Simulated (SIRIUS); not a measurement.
Input

```
{
  "control": {
    "processing_unit": "cpu",
    "std_evp_solver_name": "lapack",
    "gen_evp_solver_name": "lapack",
    "verbosity": 2,
    "print_forces": true,
    "ortho_rf": true,
    "use_second_variation": true,
    "rmt_max": 3.0,
    "num_bands_to_print": 24,
    "save_wf": true
  },
  "parameters": {
    "electronic_structure_method": "full_potential_lapwlo",
    "xc_functionals": ["XC_GGA_X_PBE", "XC_GGA_C_PBE"],
    "core_relativity": "dirac",
    "valence_relativity": "iora",
    "num_fv_states": 42,
    "smearing": "fermi_dirac",
    "smearing_width": 0.0018374661,
    "pw_cutoff": 20,
    "gk_cutoff": 3.31,
    "lmax_apw": 10,
    "lmax_rho": 8,
    "lmax_pot": 8,
    "num_mag_dims": 3,
    "auto_rmt": 0,
    "ngridk": [11, 11, 11],
    "shiftk": [0, 0, 0],
    "num_dft_iter": 80,
    "energy_tol": 1e-07,
    "density_tol": 5e-05,
    "use_symmetry": true,
    "so_correction": true
  },
  "settings": {"tol_ne": 1e-10},
  "iterative_solver": {"type": "exact"},
  "mixer": {"type": "anderson", "beta": 0.4, "max_history": 8},
  "unit_cell": {
    "lattice_vectors": [
      [-3.0716931238, 3.0716931238, 4.6746155145],
      [3.0716931238, -3.0716931238, 4.6746155145],
      [3.0716931238, 3.0716931238, -4.6746155145]
    ],
    "atom_types": ["In"],
    "atom_files": {"In": "In.json"},
    "atoms": {"In": [[0.0, 0.0, 0.0, 0.0, 0.0, 0.0]]}
  }
}
```

Run with:

```sh
OMP_NUM_THREADS=1 sirius.scf --input=sirius_start.json --output=start.json
OMP_NUM_THREADS=1 sirius.scf --input=sirius.json --output=output.json --task=1
OMP_NUM_THREADS=1 sirius.scf --input=sirius_bands.json --output=bands_out.json --task=2
```

Below, planes, directions and counts refer to the conventional cell (a = 3.25 Å, b = 3.25 Å, c = 4.95 Å, α = 90.00°, β = 90.00°, γ = 90.00°).

Space group I4/mmm.

Method: Kohn-Sham DFT of a periodic cell, PBE, spin-orbit coupling, all-electron FP-LAPW (SIRIUS 7.12.0).

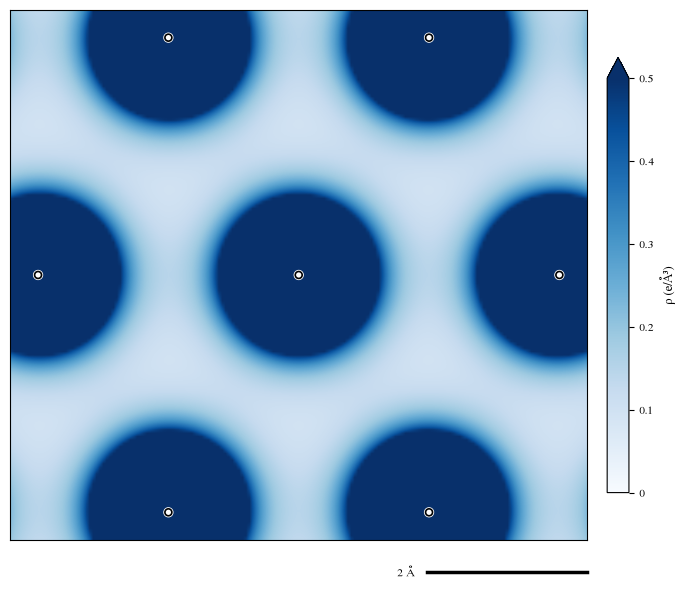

In. Total electron density on the (011) plane of the conventional cell. Circles mark the nuclei in the plane (In).

Describe what can be read from this map.

- The section cuts through In sites.
- In–In (3.25 Å): the density is about 0.15 e/Å³ at the midpoint.
- In–In (3.38 Å): the density is about 0.12 e/Å³ at the midpoint.
- Between the atoms the lowest density in this plane is 0.1 e/Å³.

Time and hardware: the PBE band structure with spin-orbit coupling behind this needed 86 s of wall time on one thread of Arm Neoverse V1. The host was shared with other jobs.
